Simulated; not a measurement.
# C₂H₆AlO₂ radical: a spread of methods and bases

Aim: run C₂H₆AlO₂ radical under a spread of inputs, and see what each costs and gives.

The runs use an electronic-structure code, Gaussian basis; the settings change from run to run.

## (1) The molecule

An earlier PBE0-D4 in a triple-zeta def2 set relaxation fixed the geometry.

SMILES `C[O][Al][O]C`, 11 atoms, charge 0, spin multiplicity 2.

Atoms are counted from 1 here; the program's logs count them from 0.

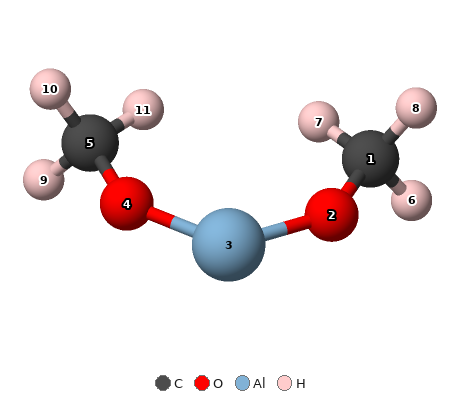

The geometry (carbon dark grey, oxygen red, aluminium light blue, hydrogen pink); atoms are numbered from 1 in the order of the file.

## (2) B97/cc-pVDZ

Set apart from the defaults: a grid of angular degree 47, relativity set to scalar, high accuracy.

Contents of in.yaml:

```yaml
crystal:
  periodic: [false, false, false]
  atoms:
    - {symbol: C, position_ang: [-0.551085, 1.836357, -0.719517]}
    - {symbol: O, position_ang: [0.413439, 1.091445, -1.400528]}
    - {symbol: Al, position_ang: [1.228671, -0.380600, -1.319768]}
    - {symbol: O, position_ang: [1.002358, -1.534798, -0.113351]}
    - {symbol: C, position_ang: [0.261295, -1.754044, 1.049382]}
    - {symbol: H, position_ang: [-1.392220, 2.060567, -1.383919]}
    - {symbol: H, position_ang: [-0.945515, 1.313148, 0.159971]}
    - {symbol: H, position_ang: [-0.125629, 2.787922, -0.383571]}
    - {symbol: H, position_ang: [-0.354882, -2.652812, 0.940179]}
    - {symbol: H, position_ang: [0.932475, -1.908316, 1.900898]}
    - {symbol: H, position_ang: [-0.403607, -0.915868, 1.290825]}
basis:
  gaussian: {orbitals: cc-pVDZ, final_grid: {core_spheres: 20, valence_spheres: 16, degree: 47}}
magnetization: {spin_polarized: true, initial_magnetization: 1}
hamiltonian: {xc: {name: B97}, pseudopotentials: {relativity: scalar}}
accuracy: high
output: {forces: true}
```

Started as:

```
> dft run in.yaml --threads 2 --pin off --events-out ev --progress --plain --max-ram 32768MiB --backend cpu
```

Standard output, cut to the lines that bear on the results:

```text
Functional definition: B97
  name "B97"
  cite "Becke, J. Chem. Phys. 107, 8554 (1997) doi:10.1063/1.475007"
[...]
      + integral(e_c_pw_opposite_spin*poly(b97_u_opposite, cos0, cos1, cos2))
2471 factors; integrals over basis functions are off by at most 3.5e-9 eV
[...]
mean field -12874.60846932 eV, -473.1331345245 hartree, gradient 2.3e-8 eV, S^2 0.750733; 0 other end points of the search recorded, 0 dependent functions left out
[...]
reference -12874.60847181 eV, -473.1331346160 hartree; 24, 23 occupied and 80, 81 virtual orbitals, 2471 factors
Total energy: -12874.60847181 eV, -473.1331346160 hartree
Relativity: scalar
Atom 0 at    -0.551085     1.836357    -0.719517 Å, force    -0.027839     0.010406     0.024866 eV/Å
Atom 1 at     0.413439     1.091445    -1.400528 Å, force    -0.259420     0.836131    -0.310513 eV/Å
Atom 2 at     1.228671    -0.380600    -1.319768 Å, force     0.768971    -0.235995    -0.830593 eV/Å
Atom 3 at     1.002358    -1.534798    -0.113351 Å, force     0.102267    -0.788115     0.480872 eV/Å
Atom 4 at     0.261295    -1.754044     1.049382 Å, force    -0.026152     0.005347     0.030893 eV/Å
Atom 5 at    -1.392220     2.060567    -1.383919 Å, force    -0.298707     0.096208    -0.223786 eV/Å
Atom 6 at    -0.945515     1.313148     0.159971 Å, force    -0.157045    -0.155787     0.312524 eV/Å
Atom 7 at    -0.125629     2.787922    -0.383571 Å, force     0.131380     0.342842     0.116224 eV/Å
Atom 8 at    -0.354882    -2.652812     0.940179 Å, force    -0.213700    -0.318391    -0.018314 eV/Å
Atom 9 at     0.932475    -1.908316     1.900898 Å, force     0.221345    -0.066724     0.306232 eV/Å
Atom 10 at    -0.403607    -0.915868     1.290825 Å, force    -0.241101     0.274078     0.111595 eV/Å
Dipole moment:    -0.214710     0.066829     0.232141 e Å
```

Run time: 11 s. Hardware: 2 threads of AMD EPYC 7R13, shared host; peak memory 0.63 GiB.

Largest force 1.156 eV/Å, dipole 1.55 D, ⟨S²⟩ 0.751.

## (3) rPW86-PBE/def2-SVP

in.yaml: that of step 2 with these lines changed.

```diff
@@ -15,6 +15,4 @@
 basis:
-  gaussian: {orbitals: cc-pVDZ, final_grid: {core_spheres: 20, valence_spheres: 16, degree: 47}}
+  gaussian: {orbitals: def2-SVP}
 magnetization: {spin_polarized: true, initial_magnetization: 1}
-hamiltonian: {xc: {name: B97}, pseudopotentials: {relativity: scalar}}
-accuracy: high
-output: {forces: true}
+hamiltonian: {xc: {name: rPW86-PBE}}
```

Launched as before.

Standard output:

```text
Functional definition: rPW86-PBE
  name "rPW86-PBE"
  cite "Murray, Lee & Langreth, J. Chem. Theory Comput. 5, 2754 (2009) doi:10.1021/ct900365q"
  cite "Perdew, Burke & Ernzerhof, Phys. Rev. Lett. 77, 3865 (1996) doi:10.1103/PhysRevLett.77.3865"
  parent pbe
  exchange = rpw86_x
  correlation = pbe_c
1143 factors; their error is unknown
mean field evaluation 1: about -12860.5730 eV, gradient 6.1e1 eV
mean field evaluation 2: about -12769.2323 eV, gradient 1.5e2 eV
mean field evaluation 4: about -12875.7652 eV, gradient 1.2e1 eV
mean field evaluation 8: about -12876.3719 eV, gradient 3.3e-1 eV
mean field evaluation 16: about -12876.3222 eV, gradient 2.4e-4 eV
mean field -12876.32224477 eV, -473.1961146105 hartree, gradient 3.3e-5 eV, S^2 0.751939; 0 other end points of the search recorded, 0 dependent functions left out
reference -12876.32235569 eV, -473.1961186870 hartree; 24, 23 occupied and 80, 81 virtual orbitals, 1143 factors
Total energy: -12876.32235569 eV, -473.1961186870 hartree
```

Run time: 5.5 s. Hardware: 2 threads of AMD EPYC 7R13, shared host; peak memory 0.3 GiB.

⟨S²⟩ 0.752.

## (4) wB97X/6-31++G**

This run has restricted open-shell orbitals, atoms shaken by 0.03 Å, relativity set to none.

Contents of in.yaml:

```yaml
crystal:
  periodic: [false, false, false]
  atoms:
    - {symbol: C, position_ang: [-0.563935, 1.867599, -0.739062]}
    - {symbol: O, position_ang: [0.420946, 1.130545, -1.431843]}
    - {symbol: Al, position_ang: [1.223978, -0.361093, -1.297827]}
    - {symbol: O, position_ang: [0.998224, -1.542134, -0.140428]}
    - {symbol: C, position_ang: [0.216111, -1.738315, 1.038150]}
    - {symbol: H, position_ang: [-1.373390, 2.045359, -1.357533]}
    - {symbol: H, position_ang: [-0.931026, 1.305967, 0.107453]}
    - {symbol: H, position_ang: [-0.128283, 2.764244, -0.388304]}
    - {symbol: H, position_ang: [-0.331403, -2.653261, 0.924792]}
    - {symbol: H, position_ang: [0.964228, -1.920194, 1.857775]}
    - {symbol: H, position_ang: [-0.432445, -0.879747, 1.246740]}
basis:
  gaussian: {orbitals: "6-31++G**"}
magnetization: {spin_polarized: false, initial_magnetization: 1}
hamiltonian: {xc: {name: wB97X}, pseudopotentials: {relativity: none}}
output: {forces: true}
```

The command is unchanged.

Standard output, cut to the lines that bear on the results:

```text
Functional definition: wB97X
  name "wB97X"
  cite "Chai & Head-Gordon, J. Chem. Phys. 128, 084106 (2008) doi:10.1063/1.2834918"
  cite "Becke, J. Chem. Phys. 107, 8554 (1997) doi:10.1063/1.475007"
[...]
  # The coefficients of nought are those of the uniform gas.
[...]
      + exact_x_lr(omega)
[...]
      + integral(e_c_pw_opposite_spin*poly(b97_u_opposite, 1, cos1, cos2, cos3, cos4))
1193 factors; integrals over basis functions are off by at most 1.1e-3 eV
333 factors; integrals over basis functions are off by at most 1.4e-5 eV
[...]
mean field -12861.59032635 eV, -472.6547265944 hartree, gradient 6.1e-5 eV, S^2 0.750000; 0 other end points of the search recorded, 0 dependent functions left out
[...]
reference -12861.59026483 eV, -472.6547243335 hartree; 24, 23 occupied and 111, 112 virtual orbitals, 1193 factors
Total energy: -12861.59026483 eV, -472.6547243335 hartree
[...]
Atom 1 at     0.420946     1.130545    -1.431843 Å, force    -0.139075     0.129511    -0.041759 eV/Å
Atom 2 at     1.223978    -0.361093    -1.297827 Å, force     0.515912     0.502218    -1.050200 eV/Å
Atom 3 at     0.998224    -1.542134    -0.140428 Å, force    -0.690865    -0.571112     1.027460 eV/Å
Atom 4 at     0.216111    -1.738315     1.038150 Å, force     2.026731     0.087563     0.095953 eV/Å
Atom 5 at    -1.373390     2.045359    -1.357533 Å, force    -1.801131     0.638677    -1.543454 eV/Å
Atom 6 at    -0.931026     1.305967     0.107453 Å, force    -0.242466    -0.237502     0.642657 eV/Å
Atom 7 at    -0.128283     2.764244    -0.388304 Å, force     0.387037     1.322020     0.419032 eV/Å
Atom 8 at    -0.331403    -2.653261     0.924792 Å, force    -0.722065    -0.489536    -0.067499 eV/Å
Atom 9 at     0.964228    -1.920194     1.857775 Å, force    -0.883333     0.409864    -0.305177 eV/Å
Atom 10 at    -0.432445    -0.879747     1.246740 Å, force    -0.024902    -0.140067     0.160438 eV/Å
Dipole moment:    -0.305584     0.064632     0.340767 e Å
```

Run time: 11 s. Hardware: 2 threads of AMD EPYC 7R13, shared host; peak memory 0.57 GiB.

Largest force 2.456 eV/Å, dipole 2.22 D.

## (5) B3LYP/def2-SVP

Options: restricted open-shell orbitals, high accuracy.

Contents of in.yaml:

```yaml
crystal:
  periodic: [false, false, false]
  atoms:
    - {symbol: C, position_ang: [-0.551085, 1.836357, -0.719517]}
    - {symbol: O, position_ang: [0.413439, 1.091445, -1.400528]}
    - {symbol: Al, position_ang: [1.228671, -0.380600, -1.319768]}
    - {symbol: O, position_ang: [1.002358, -1.534798, -0.113351]}
    - {symbol: C, position_ang: [0.261295, -1.754044, 1.049382]}
    - {symbol: H, position_ang: [-1.392220, 2.060567, -1.383919]}
    - {symbol: H, position_ang: [-0.945515, 1.313148, 0.159971]}
    - {symbol: H, position_ang: [-0.125629, 2.787922, -0.383571]}
    - {symbol: H, position_ang: [-0.354882, -2.652812, 0.940179]}
    - {symbol: H, position_ang: [0.932475, -1.908316, 1.900898]}
    - {symbol: H, position_ang: [-0.403607, -0.915868, 1.290825]}
basis:
  gaussian: {orbitals: def2-SVP}
magnetization: {spin_polarized: false, initial_magnetization: 1}
hamiltonian: {xc: {name: B3LYP}}
accuracy: high
output: {forces: true}
```

The command is unchanged.

Standard output, cut to the lines that bear on the results:

```text
Functional definition: B3LYP
  name "B3LYP"
  cite "Stephens, Devlin, Chabalowski & Frisch, J. Phys. Chem. 98, 11623 (1994) doi:10.1021/j100096a001"
  cite "Becke, Phys. Rev. A 38, 3098 (1988) doi:10.1103/PhysRevA.38.3098"
  cite "Lee, Yang & Parr, Phys. Rev. B 37, 785 (1988) doi:10.1103/PhysRevB.37.785"
  cite "Vosko, Wilk & Nusair, Can. J. Phys. 58, 1200 (1980) doi:10.1139/p80-159"
[...]
2443 factors; integrals over basis functions are off by at most 8.6e-9 eV
[...]
mean field -12857.43310418 eV, -472.5019514973 hartree, gradient 5.7e-8 eV, S^2 0.750000; 0 other end points of the search recorded, 0 dependent functions left out
[...]
reference -12857.43314922 eV, -472.5019531527 hartree; 24, 23 occupied and 80, 81 virtual orbitals, 2443 factors
Total energy: -12857.43314922 eV, -472.5019531527 hartree
Atom 0 at    -0.551085     1.836357    -0.719517 Å, force     0.215160    -0.121757    -0.191007 eV/Å
Atom 1 at     0.413439     1.091445    -1.400528 Å, force    -0.149959     0.295472    -0.032393 eV/Å
Atom 2 at     1.228671    -0.380600    -1.319768 Å, force     0.451598    -0.139401    -0.487465 eV/Å
Atom 3 at     1.002358    -1.534798    -0.113351 Å, force    -0.030270    -0.238630     0.227595 eV/Å
Atom 4 at     0.261295    -1.754044     1.049382 Å, force     0.187393    -0.004044    -0.247409 eV/Å
Atom 5 at    -1.392220     2.060567    -1.383919 Å, force    -0.295511     0.117384    -0.158331 eV/Å
Atom 6 at    -0.945515     1.313148     0.159971 Å, force    -0.159780    -0.111469     0.284748 eV/Å
Atom 7 at    -0.125629     2.787922    -0.383571 Å, force     0.066526     0.324706     0.127480 eV/Å
Atom 8 at    -0.354882    -2.652812     0.940179 Å, force    -0.212680    -0.280126     0.038735 eV/Å
Atom 9 at     0.932475    -1.908316     1.900898 Å, force     0.152935    -0.068668     0.311282 eV/Å
Atom 10 at    -0.403607    -0.915868     1.290825 Å, force    -0.225414     0.226534     0.126764 eV/Å
Dipole moment:    -0.216715     0.067550     0.234272 e Å
```

It took 9.5 s on 2 threads of AMD EPYC 7R13, shared host; peak memory 0.6 GiB.

Largest force 0.679 eV/Å, dipole 1.57 D.

## (6) B97M-V/def2-mTZVPP

Options: atoms shaken by 0.08 Å, the search for lower states set to off.

Contents of in.yaml:

```yaml
crystal:
  periodic: [false, false, false]
  atoms:
    - {symbol: C, position_ang: [-0.512676, 1.862100, -0.788566]}
    - {symbol: O, position_ang: [0.346813, 1.186304, -1.310360]}
    - {symbol: Al, position_ang: [1.198322, -0.305764, -1.454581]}
    - {symbol: O, position_ang: [0.995334, -1.695127, -0.201423]}
    - {symbol: C, position_ang: [0.329095, -1.820604, 0.917780]}
    - {symbol: H, position_ang: [-1.357778, 1.954579, -1.434122]}
    - {symbol: H, position_ang: [-0.969181, 1.328150, 0.250192]}
    - {symbol: H, position_ang: [-0.109016, 2.865589, -0.262783]}
    - {symbol: H, position_ang: [-0.316168, -2.576083, 0.875927]}
    - {symbol: H, position_ang: [0.790483, -1.977313, 1.887581]}
    - {symbol: H, position_ang: [-0.413447, -0.877305, 1.288130]}
basis:
  gaussian: {orbitals: def2-mTZVPP}
magnetization: {spin_polarized: true, initial_magnetization: 1}
hamiltonian: {xc: {name: B97M-V}}
scf: {lower_state_search: off}
```

Launched as before.

Standard output, cut to the lines that bear on the results:

```text
Functional definition: B97M-V
  name "B97M-V"
  cite "Mardirossian & Head-Gordon, J. Chem. Phys. 142, 074111 (2015) doi:10.1063/1.4907719"
  cite "Becke, J. Chem. Phys. 107, 8554 (1997) doi:10.1063/1.475007"
  cite "Vydrov & Van Voorhis, J. Chem. Phys. 133, 244103 (2010) doi:10.1063/1.3521275"
  # Of w^i u^j: cxij and so on, Table III.
[...]
  gx(w, u) = cx00 + cx01*u + cx02*u^2 + (cx10 + cx11*u)*w
  gss(w, u) = css00 + css02*u^2 + css10*w + (css32*w^3 + css42*w^4)*u^2
  gos(w, u) = cos00 + cos01*u + cos03*u^3 + cos10*w + cos32*w^3*u^2
[...]
      + integral(e_c_pw_mod_opposite_spin*gos(b97_w_opposite, b97_u_opposite)) + vv10(b, c)
[...]
1249 factors; their error is unknown
[...]
mean field -12860.65314320 eV, -472.6202857489 hartree, gradient 7.7e-6 eV, S^2 0.752666; 0 other end points of the search recorded, 0 dependent functions left out
reference -12860.65320222 eV, -472.6202879176 hartree; 24, 23 occupied and 114, 115 virtual orbitals, 1249 factors
Total energy: -12860.65320222 eV, -472.6202879176 hartree
Checks for a lower state left out: stability, starts, cluster_reference, orbital_swaps, neighbouring_geometries, increment
```

Wall time 5.5 s (2 threads of AMD EPYC 7R13, shared host).

⟨S²⟩ 0.753.

[end of part 1 of 2]
